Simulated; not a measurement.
**Geometry relaxation, with input and output: MoSi2 (part 1 of 2)**

MoSi2 (I4/mmm, 3 atoms in the cell), computed with DFT PBE, scalar-relativistic, plane waves, PAW, no spin polarisation.

The structure derives from an entry of the Crystallography Open Database. It belongs to a series of runs on one base structure; here: relaxed at 22 GPa. Figures and captions count atoms from 1; the log counts them from 0 in places.

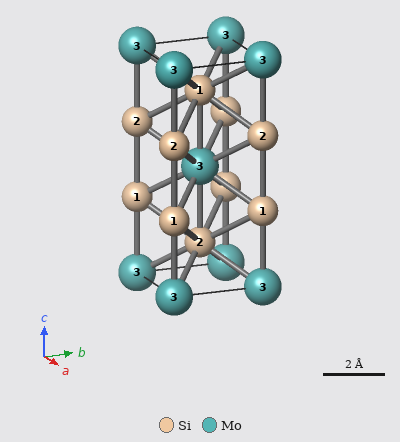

Figure 1. The starting structure (ball-and-stick view of the cell 2 times as large as that of the calculation, set on its symmetry axes, seen slightly off an axis; atoms are numbered from 1 in the order of the input). Near neighbours in the crystal (not all of them lie inside the picture): Si has 5 Mo at 2.58 to 2.60 Å and 5 Si at 2.57 to 2.59 Å; Mo has 10 Si at 2.58 to 2.60 Å.

## Results in brief

```tsv
quantity	value
outcome	converged
space group (tolerance 0.01 Å)	I4/mmm (139)
electrons treated	22
free energy	−6228.9175 eV
Fermi energy	17.448 eV
gap on the k-point mesh	none (metallic)
pressure	22.00 GPa
final volume	37.29 Å³
largest force (length of the vector) at the end	under 0.001 eV/Å
final cell	a = 4.427 Å, b = 4.427 Å, c = 4.427 Å, α = 138.79°, β = 138.79°, γ = 59.70°
hardware	1 thread of Intel Xeon (Sapphire Rapids), 32 GiB of memory available, shared host
wall time	71 s
peak memory	0.65 GiB
```

Results for this metal are sensitive to the k-point mesh. The cell was relaxed to the target pressure of the input; what is minimised is then the enthalpy E + pV.

## Input file
```yaml
crystal:
  lattice:
    - [-1.5807350071, 1.5807350071, 3.8842409004]
    - [1.5807350071, -1.5807350071, 3.8842409004]
    - [1.5807350071, 1.5807350071, -3.8842409004]
  atoms:
    - { symbol: Si, position: [0.3343045276, 0.3343045276, 0.0] }
    - { symbol: Si, position: [0.6656954724, 0.6656954724, 0.0] }
    - { symbol: Mo, position: [0.0, 0.0, 0.0] }
basis:
  ecutwfc: 420
kpoints:
  mp_grid: { grid: [18, 18, 18] }
hamiltonian:
  xc: pbe
scf:
  occupations: { method: fermi_dirac, width: 0.15 }
output:
  forces: true
  stress: true
  eigenvalues: true
relax:
  adjacent_minimum: "off"
  f_tol: 0.001
  max_steps: 60
  cell: { stress_tol: 0.02, p_target: 22.0 }
```

Launched with:
```bash
dft run input.yaml --threads 1 --pin off --max-ram 3072MiB --backend cpu --events-out ev --progress --plain --runs-dir out
```

## Log
```
basis.fft_grid_basis auto: the FFT boxes are laid along the combinations [[1, 0, 1], [0, 1, 1], [0, 0, 1]] of the cell's own vectors, 3.161, 3.161 and 4.482 Å long. The dense box has 24×24×30 points. Along the cell's own vectors, as sized, it would have 30×30×30, 1.56 times as many. Of the 16 symmetry operations that the crystal satisfies within crystal.symmetry.tolerance (time reversal apart; of a slab, those that keep its plane) the dense box along the cell's own vectors carries 16, and the one as laid loses 12 of those. basis.fft_grid_basis: typed keeps the cell's own vectors: state it where this run's energies or levels are differenced outside the engine with another run's, or held beside a run that keeps those vectors.
Engine: dft, x86_64-unknown-linux-gnu
Pseudopotentials: kind: paw
Pseudopotential: Si, paw, valence charge 4, recommended cutoff 420 eV (normal), Si.paw
Pseudopotential: Mo, paw, valence charge 14, recommended cutoff 420 eV (normal), Mo.paw
Functional definition: PBE
  parameter kappa = 0.804
  parameter beta = 0.06672455060314922
  exchange = pbe_x(kappa = kappa, mu = beta*pi^2/3)
  correlation = pbe_c(beta = beta)
Crystal: 3 atoms, lattice volume = 38.823 Å³
Basis set: ecut = 420 eV, 769 PW (Γ), FFT grids on a1+a3, a2+a3, a3, exchange–correlation on 48×48×60 points (8 copies of the dense FFT grid, shifted against one another)
Bands: 15, of which v1, the nominal top of the filled ones, is band 11 counted from 1 (10 counted from 0)
Symmetry: 16 space group operations
Space group: I4/mmm (ITA 139), of the structure as read, at distance tolerance 3.4e-5 Å
k-points: 480 of 5832
Non-local potential: Si, projectors of the file, l = 0: 2, l = 1: 2, l = 2: 2
Non-local potential: Mo, projectors of the file, l = 0: 3, l = 1: 2, l = 2: 2, l = 3: 1
PAW form: soft (Blöchl's): semilocal exchange-correlation on the pseudo side does not see the compensation charge
PAW one-centre angular grid: Si, 110 points (default); XC on 64 Gauss nodes
PAW one-centre angular grid: Mo, 590 points (default); XC on 64 Gauss nodes
Initial density: superposition of atomic densities (neutral atoms: chi_scale 0, normalization atom), corrected by the library's trained network
Initial wavefunctions: pseudopotential atomic-orbital guess
Functional: x = pbe(κ = 0.804, μ = 0.2195149727645171), c = pbe(β = 0.06672455060314922)
SCF iter   1: F=—  HF=-6229.075649 eV  |F-HF|=—  |Δ(HF+E_count)|=         —  Δρ=4.78e-3  dr2=8.94e-3  ethr=1.77e-3  ⟨swp⟩=5.0  Hψ=40504  notcnv=0
preconditioner: auto → Kerker (q_TF=auto, 2.482 Å⁻¹)  [metal: Δε(μ)=0.064 eV  Ē_g=7.969 eV  σ=0.150 eV  W_gap=0.11  n_scr=10 (ndim 8)  ℏωp=22.3 eV  f_vac=0.000  D(μ)=0.32/eV (n_scr^D=0)]
SCF iter   2: F=—  HF=-6229.074291 eV  |F-HF|=—  |Δ(HF+E_count)|=   1.36e-3  Δρ=2.59e-3  dr2=2.72e-3  ethr=4.06e-5  ⟨swp⟩=1.0  Hψ=11061  notcnv=0
SCF iter   3: F=—  HF=-6229.073679 eV  |F-HF|=—  |Δ(HF+E_count)|=   6.12e-4  Δρ=4.44e-4  dr2=1.49e-4  ethr=1.23e-5  ⟨swp⟩=2.6  Hψ=11855  notcnv=0
SCF iter   4: F=—  HF=-6229.073647 eV  |F-HF|=—  |Δ(HF+E_count)|=   3.21e-5  Δρ=1.46e-4  dr2=6.06e-6  ethr=6.76e-7  ⟨swp⟩=2.3  Hψ=9694  notcnv=0
SCF iter   5: F=—  HF=-6229.073641 eV  |F-HF|=—  |Δ(HF+E_count)|=   5.86e-6  Δρ=2.55e-5  dr2=2.49e-7  ethr=2.76e-8  ⟨swp⟩=2.1  Hψ=10215  notcnv=0
SCF iter   6: F=-6229.073641 eV  HF=-6229.073641 eV  |F-HF|=2.40e-9  |Δ(HF+E_count)|=   1.43e-8  Δρ=4.32e-6  dr2=6.15e-9  ethr=4.55e-10  ⟨swp⟩=4.9  Hψ=30432  notcnv=0
SCF 1 converged in 6 iterations: F = -6229.073641 eV  dr2 = 6.15e-9
  greatest PAW one-centre occupation: 0.998 electrons in one spin orbital (limit 2), on the Mo atom at site 2 (counted from 0), in its partial waves of l = 0
relax step   1: F+E_penalty+E_count = -6229.07364114 eV  Δ(F+E_penalty+E_count) = +0.000e0 eV  max|allowed force component| = 5.041e-4 eV/Å  Δτ_max = 0.0000 Å  P = +10.997 GPa  Ω = 38.823 Å³  (6 SCF iters, dr2 threshold 1.00e-7 eV, accepted)
Crystal: 3 atoms, lattice volume = 36.681 Å³
Basis set: ecut = 420 eV, 761 PW (Γ), FFT grids on a1+a3, a2+a3, a3, exchange–correlation on 48×48×60 points (8 copies of the dense FFT grid, shifted against one another)
Initial density: handed on by an earlier stage of this run
Initial wavefunctions: those handed on with the density
iter 1 solved again at ethr=1.33e-5 eV; its pass at ethr=3.10e-3 eV (dr2=2.92e-3 eV) is discarded
SCF iter   1: F=—  HF=-6228.824858 eV  |F-HF|=—  |Δ(HF+E_count)|=         —  Δρ=3.03e-3  dr2=2.91e-3  ethr=1.33e-5  ⟨swp⟩=1.2  Hψ=49895  notcnv=0
preconditioner: auto → Kerker (q_TF=auto, 2.505 Å⁻¹)  [metal: Δε(μ)=0.045 eV  Ē_g=8.358 eV  σ=0.150 eV  W_gap=0.08  n_scr=10 (ndim 8)  ℏωp=22.9 eV  f_vac=0.000  D(μ)=0.29/eV (n_scr^D=0)]
SCF iter   2: F=—  HF=-6228.824077 eV  |F-HF|=—  |Δ(HF+E_count)|=   7.81e-4  Δρ=1.67e-3  dr2=4.88e-4  ethr=1.32e-5  ⟨swp⟩=2.3  Hψ=9179  notcnv=0
SCF iter   3: F=—  HF=-6228.824012 eV  |F-HF|=—  |Δ(HF+E_count)|=   6.56e-5  Δρ=5.13e-4  dr2=5.90e-5  ethr=2.22e-6  ⟨swp⟩=1.7  Hψ=9540  notcnv=0
SCF iter   4: F=—  HF=-6228.824004 eV  |F-HF|=—  |Δ(HF+E_count)|=   7.45e-6  Δρ=8.20e-5  dr2=1.87e-6  ethr=2.68e-7  ⟨swp⟩=2.4  Hψ=10975  notcnv=0
SCF iter   5: F=-6228.824004 eV  HF=-6228.824004 eV  |F-HF|=1.84e-9  |Δ(HF+E_count)|=   2.98e-7  Δρ=7.05e-6  dr2=1.01e-8  ethr=1.36e-9  ⟨swp⟩=5.0  Hψ=33143  notcnv=0
SCF 2 converged in 5 iterations: F = -6228.824004 eV  dr2 = 1.01e-8
relax step   2: F+E_penalty+E_count = -6228.82400413 eV  Δ(F+E_penalty+E_count) = +2.496e-1 eV  max|allowed force component| = 1.126e-1 eV/Å  Δτ_max = 0.0011 Å  P = +27.012 GPa  Ω = 36.681 Å³  energy of the carried Pulay correction = +5.685e-4 eV  (5 SCF iters, dr2 threshold 3.00e-7 eV, accepted)
Crystal: 3 atoms, lattice volume = 37.329 Å³
iter 1 solved again at ethr=1.25e-6 eV; its pass at ethr=3.10e-3 eV (dr2=2.76e-4 eV) is discarded
SCF iter   1: F=—  HF=-6228.923440 eV  |F-HF|=—  |Δ(HF+E_count)|=         —  Δρ=1.00e-3  dr2=3.07e-4  ethr=1.25e-6  ⟨swp⟩=2.4  Hψ=46642  notcnv=0
preconditioner: auto → Kerker (q_TF=auto, 2.498 Å⁻¹)  [metal: Δε(μ)=0.041 eV  Ē_g=8.233 eV  σ=0.150 eV  W_gap=0.07  n_scr=10 (ndim 8)  ℏωp=22.7 eV  f_vac=0.000  D(μ)=0.30/eV (n_scr^D=0)]
SCF iter   2: F=—  HF=-6228.923361 eV  |F-HF|=—  |Δ(HF+E_count)|=   7.97e-5  Δρ=5.85e-4  dr2=1.11e-4  ethr=1.25e-6  ⟨swp⟩=1.3  Hψ=8016  notcnv=0
SCF iter   3: F=—  HF=-6228.923327 eV  |F-HF|=—  |Δ(HF+E_count)|=   3.33e-5  Δρ=1.36e-4  dr2=9.35e-6  ethr=5.05e-7  ⟨swp⟩=2.5  Hψ=11200  notcnv=0
SCF iter   4: F=—  HF=-6228.923325 eV  |F-HF|=—  |Δ(HF+E_count)|=   2.26e-6  Δρ=3.10e-5  dr2=4.34e-7  ethr=4.25e-8  ⟨swp⟩=2.5  Hψ=11154  notcnv=0
SCF iter   5: F=-6228.923325 eV  HF=-6228.923325 eV  |F-HF|=3.04e-9  |Δ(HF+E_count)|=   1.46e-7  Δρ=4.10e-6  dr2=6.24e-9  ethr=1.36e-9  ⟨swp⟩=5.0  Hψ=30339  notcnv=0
SCF 3 converged in 5 iterations: F = -6228.923325 eV  dr2 = 6.24e-9
relax step   3: F+E_penalty+E_count = -6228.92332492 eV  Δ(F+E_penalty+E_count) = -9.932e-2 eV  max|allowed force component| = 2.888e-2 eV/Å  Δτ_max = 0.0016 Å  P = +21.713 GPa  Ω = 37.329 Å³  energy of the carried Pulay correction = +3.921e-4 eV  (5 SCF iters, dr2 threshold 3.00e-7 eV, accepted)
Crystal: 3 atoms, lattice volume = 37.293 Å³
iter 1 solved again at ethr=2.68e-8 eV; its pass at ethr=3.10e-3 eV (dr2=5.90e-6 eV) is discarded
SCF iter   1: F=—  HF=-6228.918414 eV  |F-HF|=—  |Δ(HF+E_count)|=         —  Δρ=9.75e-5  dr2=5.32e-6  ethr=2.68e-8  ⟨swp⟩=2.0  Hψ=42960  notcnv=0
preconditioner: auto → Kerker (q_TF=auto, 2.499 Å⁻¹)  [metal: Δε(μ)=0.043 eV  Ē_g=8.240 eV  σ=0.150 eV  W_gap=0.07  n_scr=10 (ndim 8)  ℏωp=22.8 eV  f_vac=0.000  D(μ)=0.30/eV (n_scr^D=0)]
SCF iter   2: F=—  HF=-6228.918411 eV  |F-HF|=—  |Δ(HF+E_count)|=   3.49e-6  Δρ=4.71e-5  dr2=7.64e-7  ethr=2.42e-8  ⟨swp⟩=2.1  Hψ=8668  notcnv=0
SCF iter   3: F=-6228.918411 eV  HF=-6228.918411 eV  |F-HF|=8.38e-8  |Δ(HF+E_count)|=   1.70e-7  Δρ=1.70e-5  dr2=1.35e-7  ethr=1.25e-9  ⟨swp⟩=4.1  Hψ=23380  notcnv=0
SCF 4 converged in 3 iterations: F = -6228.918411 eV  dr2 = 1.35e-7
relax step   4: F+E_penalty+E_count = -6228.91841050 eV  Δ(F+E_penalty+E_count) = +4.914e-3 eV  max|allowed force component| = 1.348e-2 eV/Å  Δτ_max = 0.0008 Å  P = +21.981 GPa  Ω = 37.293 Å³  energy of the carried Pulay correction = +4.020e-4 eV  (3 SCF iters, dr2 threshold 2.75e-7 eV, accepted)
Crystal: 3 atoms, lattice volume = 37.289 Å³
iter 1 solved again at ethr=1.89e-8 eV; its pass at ethr=3.10e-3 eV (dr2=4.17e-6 eV) is discarded
SCF iter   1: F=—  HF=-6228.917862 eV  |F-HF|=—  |Δ(HF+E_count)|=         —  Δρ=7.44e-5  dr2=4.23e-6  ethr=1.89e-8  ⟨swp⟩=2.4  Hψ=39361  notcnv=0
SCF iter   2: F=—  HF=-6228.917859 eV  |F-HF|=—  |Δ(HF+E_count)|=   2.93e-6  Δρ=4.00e-5  dr2=1.10e-6  ethr=1.89e-8  ⟨swp⟩=1.1  Hψ=7351  notcnv=0
SCF iter   3: F=—  HF=-6228.917859 eV  |F-HF|=—  |Δ(HF+E_count)|=   3.15e-7  Δρ=1.16e-5  dr2=1.19e-7  ethr=4.98e-9  ⟨swp⟩=2.5  Hψ=10262  notcnv=0
SCF iter   4: F=-6228.917859 eV  HF=-6228.917859 eV  |F-HF|=3.02e-10  |Δ(HF+E_count)|=   3.34e-8  Δρ=2.09e-6  dr2=9.95e-10  ethr=5.16e-11  ⟨swp⟩=3.0  Hψ=29125  notcnv=0
SCF 5 converged in 4 iterations: F = -6228.917859 eV  dr2 = 9.95e-10
relax step   5: F+E_penalty+E_count = -6228.91785903 eV  Δ(F+E_penalty+E_count) = +5.515e-4 eV  max|allowed force component| = 2.804e-4 eV/Å  Δτ_max = 0.0006 Å  P = +22.002 GPa  Ω = 37.289 Å³  energy of the carried Pulay correction = +4.031e-4 eV  (4 SCF iters, dr2 threshold 1.14e-8 eV, accepted)
Initial wavefunctions: pseudopotential atomic-orbital guess (no wavefunctions were taken with the density)
iter 1 solved again at ethr=3.79e-8 eV; its pass at ethr=3.10e-3 eV (dr2=8.35e-6 eV) is discarded
SCF iter   1: F=—  HF=-6228.917494 eV  |F-HF|=—  |Δ(HF+E_count)|=         —  Δρ=6.58e-5  dr2=2.19e-7  ethr=3.79e-8  ⟨swp⟩=3.1  Hψ=60941  notcnv=0
SCF iter   2: F=—  HF=-6228.917493 eV  |F-HF|=—  |Δ(HF+E_count)|=   1.41e-6  Δρ=3.48e-5  dr2=5.77e-8  ethr=9.97e-10  ⟨swp⟩=2.3  Hψ=12259  notcnv=0
SCF iter   3: F=—  HF=-6228.917493 eV  |F-HF|=—  |Δ(HF+E_count)|=   6.24e-8  Δρ=2.04e-6  dr2=1.48e-9  ethr=2.62e-10  ⟨swp⟩=2.9  Hψ=12314  notcnv=0
SCF iter   4: F=—  HF=-6228.917493 eV  |F-HF|=—  |Δ(HF+E_count)|=  2.00e-11  Δρ=7.40e-7  dr2=7.75e-11  ethr=6.71e-12  ⟨swp⟩=2.8  Hψ=11733  notcnv=0
SCF iter   5: F=-6228.917493 eV  HF=-6228.917493 eV  |F-HF|=9.09e-13  |Δ(HF+E_count)|=  1.73e-11  Δρ=9.77e-8  dr2=1.59e-12  ethr=1.00e-12  ⟨swp⟩=4.0  Hψ=30362  notcnv=0
SCF 6 converged in 5 iterations: F = -6228.917493 eV  dr2 = 1.59e-12
relax step   6: F+E_penalty+E_count = -6228.91749306 eV  Δ(F+E_penalty+E_count) = +3.660e-4 eV  max|allowed force component| = 2.032e-4 eV/Å  Δτ_max = 0.0000 Å  P = +21.995 GPa  Ω = 37.289 Å³  stress off target by 6.21e-3 GPa  SCF on the basis re-selected at this cell (its energy is not comparable with the rows above)  (5 SCF iters)
```
